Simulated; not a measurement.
# Molecular dynamics of SiNH$_{2}$Cl$_{3}$ (part 1 of 2)

- system: SiNH$_{2}$Cl$_{3}$, SMILES N[Si](Cl)(Cl)Cl
- method: RKS r2SCAN-d3bjatm/def2-SVP

The geometry comes from this level: PBE0-D4/def2-TZVP. Figures and captions count atoms from 1; the log counts them from 0 in places.

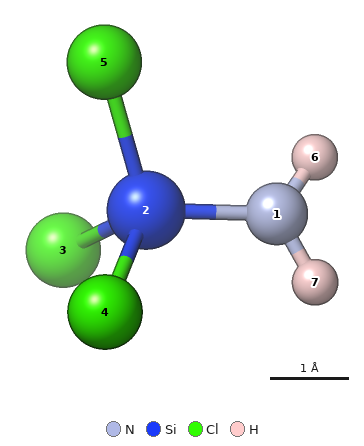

Fig. 1: The starting structure (ball-and-stick view, seen at a tilt; atoms are numbered from 1 in the order of the input).

Results in brief

| quantity | value |
| --- | --- |
| outcome | finished |
| mean temperature over the second half | 839 K |
| trajectory | 20 steps, 20 fs |
| ensemble | nvt_nose_hoover |
| temperature in the input | 1500 K |
| time step | 1 fs |
| potential energy (last step) | −46953.8973 eV |
| mean-field energy (last step) | −46953.8281 eV |
| dispersion energy (last step) | −0.0692 eV |
| SCF solution under orbital rotations (last step) | stable |
| largest force (length of the vector) (last step) | 1.679 eV/Å |
| dipole moment (last step) | 1.93 D |
| hardware | 4 threads of Arm Neoverse V2, 23 GiB of memory available, shared host |
| wall time | 38 s (CPU time 2.4 min) |
| peak memory | 0.46 GiB |

So short a trajectory is not equilibrated. The mean temperature stays far from the 1500 K of the thermostat over the second half: the run isn't equilibrated.

Input file
```yaml
crystal:
  periodic: [false, false, false]
  atoms:
    - {symbol: N, position_ang: [0.063975, 0.907950, 0.637815]}
    - {symbol: Si, position_ang: [-0.036920, -0.422904, -0.387652]}
    - {symbol: Cl, position_ang: [0.347498, -2.230365, 0.482922]}
    - {symbol: Cl, position_ang: [-1.926714, -0.514458, -1.127058]}
    - {symbol: Cl, position_ang: [1.324484, -0.184171, -1.876285]}
    - {symbol: H, position_ang: [0.958160, 1.270223, 0.925615]}
    - {symbol: H, position_ang: [-0.669183, 1.105827, 1.298844]}
basis:
  gaussian: {orbitals: def2-SVP}
hamiltonian: {xc: {name: r2SCAN}, dispersion: d3bjatm}
md: {timestep: 1 fs, n_steps: 20, ensemble: nvt_nose_hoover, temperature: 1500, initial_velocities: maxwell_boltzmann, seed: 497}
```

Command:
```bash
dft run in.yaml --threads 4 --pin off --events-out ev --progress --plain --max-ram 10444MiB
```

Log
```
Functional definition: r2SCAN
  name "r2SCAN"
  cite "Furness, Kaplan, Ning, Perdew & Sun, J. Phys. Chem. Lett. 11, 8208 (2020) doi:10.1021/acs.jpclett.0c02405"
  cite "Furness, Kaplan, Ning, Perdew & Sun, J. Phys. Chem. Lett. 11, 9248 (2020) doi:10.1021/acs.jpclett.0c03077"
  parent r2scan
  parameter k0 = 0.174
  parameter k1 = 0.065
  parameter a1 = 4.9479
  exchange = r2scan_x(k0 = k0, k1 = k1, a1 = a1)
  correlation = r2scan_c
1069 factors; their error is unknown
mean field evaluation 1: about -46948.1747 eV, gradient 5.5e1 eV
mean field evaluation 2: about -46934.3708 eV, gradient 9.0e1 eV
mean field evaluation 4: about -46954.2239 eV, gradient 3.1e0 eV
mean field evaluation 8: about -46954.2439 eV, gradient 4.9e-2 eV
mean field evaluation 16: about -46954.1663 eV, gradient 8.4e-6 eV
mean field -46954.16630556 eV, -1725.5337850523 hartree, gradient 8.5e-6 eV, S^2 0.000000; 0 other end points of the search recorded, 0 dependent functions left out
the calculation of the forces begins
reference -46954.16631232 eV, -1725.5337853007 hartree; 37, 37 occupied and 59, 59 virtual orbitals, 1069 factors
md step     0: t =     0.00 fs  T =  1500.0 K  F+E_penalty+E_count = -46954.23525821 eV  E_kin = 0.969450 eV  conserved = -46953.26580821 eV  (27 SCF iters)
these checks for a lower state are left out or cut short: starts, cluster_reference, orbital_swaps, neighbouring_geometries, increment
1069 factors; their error is unknown
mean field -46954.13980665 eV, -1725.5328112353 hartree, gradient 2.3e-5 eV, S^2 0.000000; 0 other end points of the search recorded, 0 dependent functions left out
[... from here on the field's lines of each further geometry are left out, up to the last ...]
md step     1: t =     1.00 fs  T =  1460.7 K  F+E_penalty+E_count = -46954.20871897 eV  E_kin = 0.944020 eV  conserved = -46953.26469970 eV  (27 SCF iters, 3 dispersion substeps)
md step     2: t =     2.00 fs  T =  1371.8 K  F+E_penalty+E_count = -46954.15082951 eV  E_kin = 0.886575 eV  conserved = -46953.26426150 eV  (28 SCF iters, 3 dispersion substeps)
md step     3: t =     3.00 fs  T =  1249.5 K  F+E_penalty+E_count = -46954.07126330 eV  E_kin = 0.807581 eV  conserved = -46953.26370986 eV  (29 SCF iters, 3 dispersion substeps)
md step     4: t =     4.00 fs  T =  1114.3 K  F+E_penalty+E_count = -46953.98206835 eV  E_kin = 0.720173 eV  conserved = -46953.26196626 eV  (29 SCF iters, 3 dispersion substeps)
md step     5: t =     5.00 fs  T =  1005.4 K  F+E_penalty+E_count = -46953.91013027 eV  E_kin = 0.649794 eV  conserved = -46953.26048153 eV  (29 SCF iters, 3 dispersion substeps)
md step     6: t =     6.00 fs  T =   955.4 K  F+E_penalty+E_count = -46953.87780052 eV  E_kin = 0.617453 eV  conserved = -46953.26060263 eV  (29 SCF iters, 3 dispersion substeps)
md step     7: t =     7.00 fs  T =   961.0 K  F+E_penalty+E_count = -46953.88289206 eV  E_kin = 0.621124 eV  conserved = -46953.26217500 eV  (29 SCF iters, 3 dispersion substeps)
md step     8: t =     8.00 fs  T =   986.8 K  F+E_penalty+E_count = -46953.90102850 eV  E_kin = 0.637743 eV  conserved = -46953.26389341 eV  (29 SCF iters, 3 dispersion substeps)
md step     9: t =     9.00 fs  T =   995.5 K  F+E_penalty+E_count = -46953.90671526 eV  E_kin = 0.643402 eV  conserved = -46953.26416857 eV  (29 SCF iters, 3 dispersion substeps)
md step    10: t =    10.00 fs  T =   979.9 K  F+E_penalty+E_count = -46953.89577431 eV  E_kin = 0.633341 eV  conserved = -46953.26357822 eV  (29 SCF iters, 3 dispersion substeps)
md step    11: t =    11.00 fs  T =   948.1 K  F+E_penalty+E_count = -46953.87547338 eV  E_kin = 0.612764 eV  conserved = -46953.26418193 eV  (29 SCF iters, 3 dispersion substeps)
md step    12: t =    12.00 fs  T =   890.9 K  F+E_penalty+E_count = -46953.83845341 eV  E_kin = 0.575789 eV  conserved = -46953.26449256 eV  (30 SCF iters, 3 dispersion substeps)
md step    13: t =    13.00 fs  T =   805.7 K  F+E_penalty+E_count = -46953.78146900 eV  E_kin = 0.520753 eV  conserved = -46953.26291696 eV  (30 SCF iters, 3 dispersion substeps)
md step    14: t =    14.00 fs  T =   725.0 K  F+E_penalty+E_count = -46953.72704471 eV  E_kin = 0.468570 eV  conserved = -46953.26105901 eV  (30 SCF iters, 3 dispersion substeps)
md step    15: t =    15.00 fs  T =   688.6 K  F+E_penalty+E_count = -46953.70263548 eV  E_kin = 0.445040 eV  conserved = -46953.26058115 eV  (30 SCF iters, 3 dispersion substeps)
md step    16: t =    16.00 fs  T =   707.7 K  F+E_penalty+E_count = -46953.71549709 eV  E_kin = 0.457364 eV  conserved = -46953.26156428 eV  (30 SCF iters, 3 dispersion substeps)
md step    17: t =    17.00 fs  T =   761.4 K  F+E_penalty+E_count = -46953.75093229 eV  E_kin = 0.492116 eV  conserved = -46953.26276723 eV  (30 SCF iters, 3 dispersion substeps)
md step    18: t =    18.00 fs  T =   826.0 K  F+E_penalty+E_count = -46953.79188225 eV  E_kin = 0.533874 eV  conserved = -46953.26257260 eV  (29 SCF iters, 3 dispersion substeps)
md step    19: t =    19.00 fs  T =   902.7 K  F+E_penalty+E_count = -46953.84041875 eV  E_kin = 0.583402 eV  conserved = -46953.26230051 eV  (30 SCF iters, 3 dispersion substeps)
the calculation of the forces begins
reference -46953.82806232 eV, -1725.5213548426 hartree; 37, 37 occupied and 59, 59 virtual orbitals, 1069 factors
1069 factors; their error is unknown
mean field evaluation 192: about -46953.8281 eV, gradient 1.6e-3 eV
mean field -46953.82805566 eV, -1725.5213545977 hartree, gradient 1.9e-5 eV, S^2 0.000000; 1 other end points of the search recorded, 0 dependent functions left out
the calculation of the forces begins
reference -46953.82806232 eV, -1725.5213548426 hartree; 37, 37 occupied and 59, 59 virtual orbitals, 1069 factors
md step    20: t =    20.00 fs  T =   988.3 K  F+E_penalty+E_count = -46953.89730396 eV  E_kin = 0.638715 eV  conserved = -46953.26470910 eV  (30 SCF iters, 3 dispersion substeps)
```

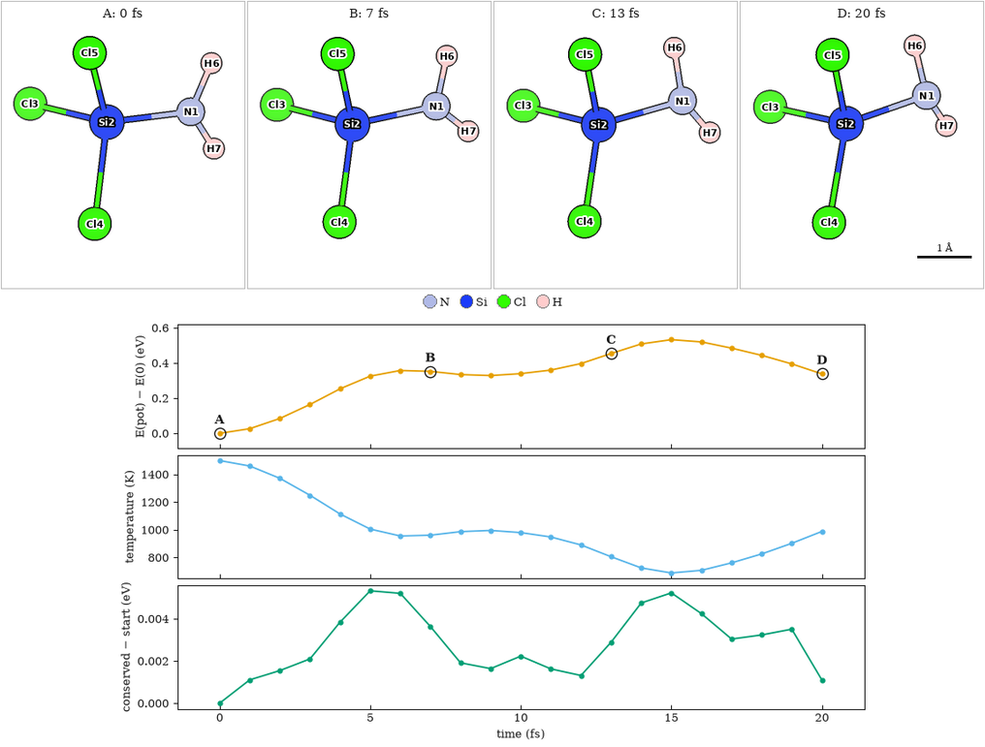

Fig. 2: Frames of the molecular dynamics (ball-and-stick, seen at a tilt) above the curves, on which the letters mark them. The trajectory kept here has 21 frames over 20 fs. The temperature starts at 1500 K, ranges from 689 to 1500 K and averages 839 K over the second half. The potential energy ends 0.338 eV above its first value. The conserved quantity stays within 0.0053 eV. After an unweighted best fit of the last frame on the first, the root-mean-square displacement is 0.25 Å, and H6 has moved furthest (0.41 Å).

```
Total energy: -46953.89731062 eV, -1725.5238996707 hartree
Atom 0 at     0.333309     0.865663     0.676523 Å, force     0.044808    -0.506811    -1.264535 eV/Å
Atom 1 at    -0.079557    -0.399534    -0.420185 Å, force     1.248042    -0.450667     1.029532 eV/Å
Atom 2 at     0.281566    -2.220743     0.571823 Å, force    -0.000140     0.230954    -0.394002 eV/Å
Atom 3 at    -1.906770    -0.602981    -1.195715 Å, force    -0.972208     0.326396    -0.230279 eV/Å
Atom 4 at     1.277767    -0.083824    -1.891592 Å, force     0.347517    -0.277626    -0.620900 eV/Å
Atom 5 at     1.279623     0.595393     0.969631 Å, force    -0.204585     0.490728     0.339458 eV/Å
Atom 6 at    -0.284966     0.962906     1.449753 Å, force    -0.463435     0.187027     1.140725 eV/Å
Dipole moment:    -0.055349     0.198335     0.345609 e Å
```

Trajectory as extended XYZ (Å, eV, eV/Å), 21 frames, from step=0 to step=20
```
7
Properties=species:S:1:pos:R:3:forces:R:3 step=0 time_fs=0.0 energy=-46954.23526 temperature=1500.0
N     0.0640    0.9080    0.6378   -0.0332   0.0973  -0.1015
Si   -0.0369   -0.4229   -0.3877    0.0006   0.0092   0.0065
Cl    0.3475   -2.2304    0.4829    0.0856  -0.3980   0.1961
Cl   -1.9267   -0.5145   -1.1271   -0.4086  -0.0182  -0.1637
Cl    1.3245   -0.1842   -1.8763    0.2924   0.0530  -0.3252
H     0.9582    1.2702    0.9256    0.3315   0.1587   0.1251
H    -0.6692    1.1058    1.2988   -0.2684   0.0980   0.2628
7
Properties=species:S:1:pos:R:3:forces:R:3 step=1 time_fs=1.0 energy=-46954.20872 temperature=1460.7
N     0.0756    0.9046    0.6382    0.6411   0.3475  -0.0485
Si   -0.0440   -0.4226   -0.3956    0.2505   0.0184   0.3604
Cl    0.3442   -2.2298    0.4878    0.0726  -0.3311   0.1353
Cl   -1.9212   -0.5190   -1.1287   -0.6385   0.0005  -0.2569
Cl    1.3210   -0.1791   -1.8754    0.3239   0.0444  -0.3837
H     0.9736    1.2448    0.9665    0.2263  -0.0902  -0.2456
H    -0.6029    1.1328    1.3329   -0.8758   0.0105   0.4391
7
Properties=species:S:1:pos:R:3:forces:R:3 step=2 time_fs=2.0 energy=-46954.15083 temperature=1371.8
N     0.0877    0.9015    0.6386    0.9207   0.6928   0.4496
Si   -0.0509   -0.4224   -0.4035    0.5187   0.0304   0.7250
Cl    0.3408   -2.2294    0.4926    0.0591  -0.2666   0.0740
Cl   -1.9159   -0.5236   -1.1305   -0.8811   0.0171  -0.3548
Cl    1.3176   -0.1740   -1.8747    0.3545   0.0353  -0.4424
H     0.9912    1.2186    1.0050    0.0579  -0.3285  -0.6413
H    -0.5449    1.1600    1.3712   -1.0298  -0.1804   0.1900
7
Properties=species:S:1:pos:R:3:forces:R:3 step=3 time_fs=3.0 energy=-46954.07126 temperature=1249.5
N     0.1004    0.8989    0.6392    0.8245   1.0557   1.2270
Si   -0.0577   -0.4221   -0.4110    0.7983   0.0494   1.0913
Cl    0.3375   -2.2290    0.4975    0.0458  -0.2051   0.0135
Cl   -1.9108   -0.5281   -1.1323   -1.1321   0.0315  -0.4552
Cl    1.3142   -0.1689   -1.8741    0.3844   0.0256  -0.5002
H     1.0093    1.1891    1.0373   -0.0556  -0.4910  -0.9672
H    -0.4968    1.1853    1.4113   -0.8653  -0.4659  -0.4092
7
Properties=species:S:1:pos:R:3:forces:R:3 step=4 time_fs=4.0 energy=-46953.98207 temperature=1114.3
N     0.1136    0.8970    0.6408    0.5617   1.2909   1.8924
Si   -0.0642   -0.4218   -0.4183    1.0818   0.0852   1.4529
Cl    0.3343   -2.2287    0.5024    0.0330  -0.1460  -0.0451
Cl   -1.9060   -0.5327   -1.1342   -1.3856   0.0433  -0.5552
Cl    1.3110   -0.1638   -1.8736    0.4133   0.0155  -0.5546
H     1.0269    1.1550    1.0604   -0.0529  -0.5537  -1.1566
H    -0.4570    1.2063    1.4475   -0.6512  -0.7353  -1.0339
```
